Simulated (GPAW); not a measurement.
# X-ray absorption near the Mg K edge of LiMg beside the emission into the same level

LiMg in the hexagonal space group P6̄m2, a = 3.108 Å and c = 5.025 Å. Nearest to the absorbing atom are six Li at 3.09 Å and six Mg at 3.11 Å. GPAW gave the spectrum, with LDA and dipole transitions into the empty bands. The core level stays filled, so the final states are those of the ground state. Each line is drawn as a Gaussian of 0.9 eV full width that widens to 3.5 eV at 25 eV.

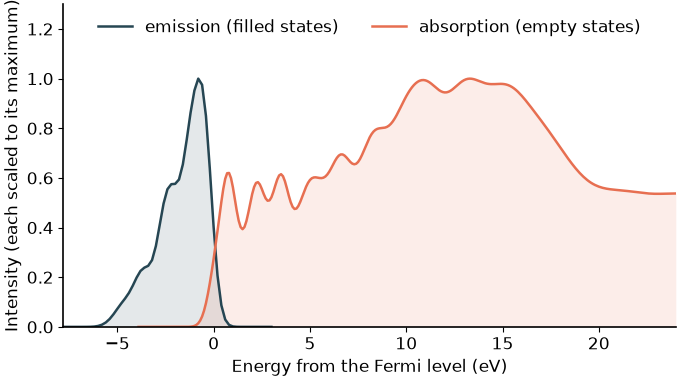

The emission is strongest 0.8 eV below the Fermi level, the absorption 13.3 eV above it. There is no gap on the mesh used, so the filled and empty parts meet. Both parts show the p character at the Mg atom: emission that of the filled bands, absorption that of the empty ones. Such bands belong to the neighbours as well. The missing core hole would change the absorption, in the first few eV most of all. The run says nothing on whether this crystal structure is the stable one.

Values given without a source come from calculations.

Measured cost of the runs behind these results (GPAW, LDA, LiMg, 2 atoms, cutoff 500 eV), all on 4 MPI ranks of Intel Xeon Platinum 8488C (Sapphire Rapids), shared host:

| run | k-mesh | spectrum's k-mesh | empty bands | wall time |
| --- | --- | --- | --- | --- |
| SCF | 9×9×5 | – | – | 7.4 s |
| core-level spectrum | 13×13×7 | 9×9×5 | 28 | 61 s |
